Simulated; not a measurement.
# Heat capacity of RbH from its phonons

RbH (space group Fm3̄m, No. 225); a = 5.786 Å. The phonons behind the curve were computed with LDA by density-functional perturbation theory on 3 × 3 × 3 wavevectors, at the computed lattice constants.

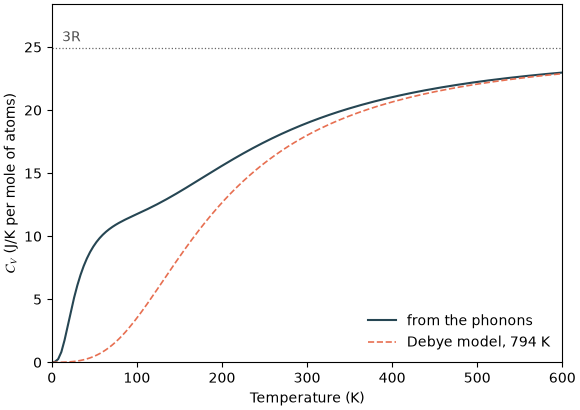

At 300 K the heat capacity is 19.0 J/K per mole of atoms, 76 % of the classical 3R = 24.9. Half of 3R is reached at 122 K and 90 % at 524 K. The highest phonon frequency is 766 cm⁻¹, which corresponds to 1101 K: far below that temperature the stiffest modes are hardly excited. The dashed line is a Debye model with 794 K, taken from the second moment of the spectrum. It departs most near 68 K, where it is 9.4 J/K lower than the sum over the computed modes. The calculation is harmonic and at constant volume, so a measured heat capacity at constant pressure lies somewhat higher at high temperature.

Run time: 63 s on 2 threads of Intel Xeon Platinum 8259CL at 2.50GHz (Skylake/Cascade Lake), shared host (DFPT phonons, LDA, RbH, 2 atoms, k-mesh 9×9×9, cutoff 420 eV, q-mesh 3×3×3).
